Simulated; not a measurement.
**Al2H2 (singlet): correlated methods under varied settings at scale of all distances = 0.889**

What do other methods and options give for Al2H2 (singlet) at this geometry, and how long do they take?

The runs use an electronic-structure code, Gaussian basis; the settings change from run to run.

8 further runs of the same task are left out: 6 that didn't finish, 2 set aside as unsound or not needed.

## (1) The geometry

The geometry derives from a PBE0/def2-TZVP stationary point (not a proven minimum). All distances are scaled together.

4 atoms, charge 0, spin multiplicity 1.

Atoms are counted from 1 here; the program's logs count them from 0.

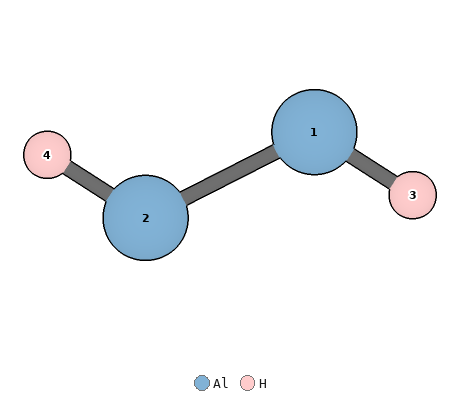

The geometry (aluminium light blue, hydrogen pink); atoms are numbered from 1 in the order of the file.

## (2) CCSD(T)/cc-pVTZ

Contents of in.yaml:

```yaml
crystal:
  periodic: [false, false, false]
  atoms:
    - {symbol: Al, position_ang: [0.000000, -0.136465, 1.163158]}
    - {symbol: Al, position_ang: [0.000000, 0.136465, -1.163158]}
    - {symbol: H, position_ang: [0.000000, 1.016925, 2.029157]}
    - {symbol: H, position_ang: [0.000000, -1.016925, -2.029157]}
basis:
  gaussian: {orbitals: cc-pVTZ}
magnetization: {spin_polarized: false}
hamiltonian: {xc: {name: PBE0}}
correlation: {method: ccsd_t, electrons: outside_noble_gas}
```

The run is started by

```
$ dft run in.yaml --threads 1 --pin off --events-out ev --progress --plain --max-ram 2393MiB
```

The program printed, shortened:

```text
Functional definition: PBE0
  name "PBE0"
  cite "Adamo & Barone, J. Chem. Phys. 110, 6158 (1999) doi:10.1063/1.478522"
  cite "Perdew, Burke & Ernzerhof, Phys. Rev. Lett. 77, 3865 (1996) doi:10.1103/PhysRevLett.77.3865"
  parent pbe
[...]
590 factors; integrals over basis functions are off by at most 7.0e-4 eV
[...]
mean field -13217.40918584 eV, -485.7308284978 hartree, gradient 7.0e-7 eV, S^2 0.000000; 0 other end points of the search recorded, 0 dependent functions left out; unrestricted orbitals would lower it
10 core orbitals not correlated: weight in the atoms' cores, before any rotation towards them, 1.000 or more for the frozen orbitals, at most 0.000 for the correlated occupied ones
reference -13194.57976743 eV, -484.8918628457 hartree; 4, 4 occupied and 82, 82 virtual orbitals, 590 factors
second order -4.09931050 eV of doubles, -0.13637305 eV of singles
cycle   1  -4.76046487 eV  change   -5.3e-1 eV  update   8.2e-2
[...]
cycle  12  -5.06396868 eV  change   -4.7e-6 eV  update   5.3e-6
perturbative correction -0.21853529 eV, -0.0080310239 hartree
Total energy: -13199.86227141 eV, -485.0859912861 hartree
```

Wall time 3.5 s (1 thread of Arm Neoverse V1, shared host).

From the report: correlation -5.2825 eV; T1 0.014; largest double amplitude 0.20. The orbitals are Kohn-Sham ones, so correlation energy and T1 don't compare with those on Hartree-Fock orbitals.

## (3) MP2 on RHF/def2-SVPD

in.yaml: that of step 2 with these lines changed.

```diff
@@ -8,5 +8,4 @@
 basis:
-  gaussian: {orbitals: cc-pVTZ}
+  gaussian: {orbitals: def2-SVPD}
 magnetization: {spin_polarized: false}
-hamiltonian: {xc: {name: PBE0}}
-correlation: {method: ccsd_t, electrons: outside_noble_gas}
+correlation: {method: mp2, electrons: all}
```

Same command.

The program printed:

```text
Functional definition: HF
  name "HF"
  cite "Fock, Z. Phys. 61, 126 (1930) doi:10.1007/BF01340294"
  parent pbe
  exchange = exact_x
  correlation = 0
582 factors; integrals over basis functions are off by at most 9.4e-4 eV
mean field evaluation 1: about -13189.5796 eV, gradient 8.9e0 eV
mean field evaluation 2: about -13189.5819 eV, gradient 8.9e0 eV
mean field evaluation 4: about -13190.1246 eV, gradient 5.4e-1 eV
mean field evaluation 8: about -13190.1281 eV, gradient 3.9e-4 eV
mean field -13190.12808236 eV, -484.7282664366 hartree, gradient 2.0e-6 eV, S^2 0.000000; 0 other end points of the search recorded, 0 dependent functions left out; unrestricted orbitals would lower it
mean field evaluation 16: about -13190.5290 eV, gradient 1.7e-1 eV
reference -13190.12808236 eV, -484.7282664366 hartree; 14, 14 occupied and 50, 50 virtual orbitals, 582 factors
second order -3.91931695 eV of doubles, -0.00000000 eV of singles
Total energy: -13194.04739930 eV, -484.8722986779 hartree
```

It took 0.48 s on 1 thread of Arm Neoverse V1, shared host.

## (4) NEVPT4(SD)(8,6)/STO-3G

in.yaml: that of step 3 with these lines changed.

```diff
@@ -8,4 +8,4 @@
 basis:
-  gaussian: {orbitals: def2-SVPD}
-magnetization: {spin_polarized: false}
-correlation: {method: mp2, electrons: all}
+  gaussian: {orbitals: STO-3G}
+correlation: {method: fic_nevpt4_sd, electrons: valence, active_space: {window: {electrons: 8, orbitals: 6}}}
+scf: {lower_state_search: light}
```

Same command.

The program printed, shortened:

```text
Functional definition: HF
  name "HF"
  cite "Fock, Z. Phys. 61, 126 (1930) doi:10.1007/BF01340294"
  parent pbe
[...]
210 factors; integrals over basis functions are off by at most 1.4e-4 eV
[...]
mean field -13034.70174371 eV, -479.0164538431 hartree, gradient 9.4e-6 eV, S^2 0.000000; 0 other end points of the search recorded, 0 dependent functions left out; unrestricted orbitals would lower it
reference -13034.70174371 eV, -479.0164538431 hartree; 14, 14 occupied and 6, 6 virtual orbitals, 210 factors
state -13036.10437914 eV, -479.0679997444 hartree
state -13036.10437914 eV, -479.0679997444 hartree; corrected -13037.09164686 eV, -479.1042811641 hartree
state -13035.93603416 eV, -479.0618131805 hartree
state -13035.93603416 eV, -479.0618131805 hartree; corrected -13037.10075043 eV, -479.1046157139 hartree
state -13035.93603416 eV, -479.0618131805 hartree; corrected -13037.10075043 eV, -479.1046157139 hartree
state -13035.98566780 eV, -479.0636371833 hartree
state -13035.98566780 eV, -479.0636371833 hartree; corrected -13037.06692651 eV, -479.1033727080 hartree
state -13035.93603416 eV, -479.0618131805 hartree; corrected -13037.10075043 eV, -479.1046157139 hartree
WARN: the results are in doubt because another end's mean lies 0.168 eV lower, and its corrected mean 0.009 eV higher
Total energy: -13037.10075043 eV, -479.1046157139 hartree
In doubt: another end's mean lies 0.168 eV lower, and its corrected mean 0.009 eV higher
```

It took 1.4 s on 1 thread of Arm Neoverse V1, shared host.

From the report: 125 determinants; active occupations 2.00, 2.00, 1.99, 1.79, 0.20, 0.03. The program marks this result as in doubt; its last lines say why.

## (5) CCSDT on UHF/6-31G

Contents of in.yaml:

```yaml
crystal:
  periodic: [false, false, false]
  atoms:
    - {symbol: Al, position_ang: [0.000000, -0.136465, 1.163158]}
    - {symbol: Al, position_ang: [0.000000, 0.136465, -1.163158]}
    - {symbol: H, position_ang: [0.000000, 1.016925, 2.029157]}
    - {symbol: H, position_ang: [0.000000, -1.016925, -2.029157]}
basis:
  gaussian: {orbitals: 6-31G}
magnetization: {spin_polarized: true, initial_magnetization: 0}
hamiltonian: {pseudopotentials: {relativity: scalar}}
correlation: {method: ccsdt, electrons: outside_noble_gas}
accuracy: high
scf: {lower_state_search: off}
output: {forces: true}
```

Launched as before.

The program printed, shortened:

```text
Functional definition: HF
  name "HF"
  cite "Fock, Z. Phys. 61, 126 (1930) doi:10.1007/BF01340294"
  parent pbe
[...]
661 factors; integrals over basis functions are off by at most 2.9e-9 eV
[...]
mean field -13214.67144427 eV, -485.6302183511 hartree, gradient 1.8e-8 eV, S^2 0.673534; 2 other end points of the search recorded, 0 dependent functions left out
10 core orbitals not correlated: weight in the atoms' cores, before any rotation towards them, 1.000 or more for the frozen orbitals, at most 0.000 for the correlated occupied ones
reference -13214.67144427 eV, -485.6302183511 hartree; 4, 4 occupied and 16, 16 virtual orbitals, 661 factors
second order -1.37692015 eV of doubles, -0.00000000 eV of singles
cycle   1  -1.76045232 eV  change   -3.8e-1 eV  update   7.5e-2
[...]
cycle  38  -2.37754517 eV  change  -1.9e-10 eV  update  2.0e-10
[...]
Total energy: -13217.04898944 eV, -485.7175915243 hartree
Relativity: scalar
Atom 0 at     0.000000    -0.136465     1.163158 Å, force     0.000000    -2.632426     0.362465 eV/Å
Atom 1 at     0.000000     0.136465    -1.163158 Å, force    -0.000000     2.632426    -0.362465 eV/Å
Atom 2 at     0.000000     1.016925     2.029157 Å, force     0.000000     2.641150     2.307786 eV/Å
Atom 3 at     0.000000    -1.016925    -2.029157 Å, force     0.000000    -2.641150    -2.307786 eV/Å
Dipole moment:     0.000000    -0.000000     0.000000 e Å
Checks for a lower state left out: starts, cluster_reference, orbital_swaps, neighbouring_geometries, increment
```

Run time: 11 s. Hardware: 1 thread of Arm Neoverse V1, shared host.

From the report: ⟨S²⟩ of the determinant 0.674 (pure singlet: 0.00); correlation -2.3775 eV; T1 0.120; largest double amplitude 0.34. The determinant is far from a pure spin state, so its energy mixes those of several spin states (harmless only where they are near-degenerate, as at dissociation).

## (6) All runs side by side

 † marks a result that the program doubts.

| level | correlated | functions | energy (eV) | time |
| --- | --- | --- | --- | --- |
| CCSD(T)/cc-pVTZ (on PBE0 orbitals) | outside noble gas | 96 | -13199.8623 | 3.5 s |
| MP2 on RHF/def2-SVPD | all | 64 | -13194.0474 | 0.48 s |
| NEVPT4(SD)(8,6)/STO-3G † | valence | 20 | -13037.1008 | 1.4 s |
| CCSDT on UHF/6-31G (relativity set) | outside noble gas | 30 | -13217.0490 | 11 s |

## (7) Results

| quantity | value |
| --- | --- |
| runs | 4 |
| quickest | MP2 on RHF/def2-SVPD, 0.48 s |
| slowest | CCSDT on UHF/6-31G (relativity set), 11 s |

**Reading.** Total energies in different bases, with other cores or another treatment of relativity can't be set against each other. CCSDT on UHF/6-31G (relativity set) took 22 times as long as MP2 on RHF/def2-SVPD; the jobs differ in more than the method.
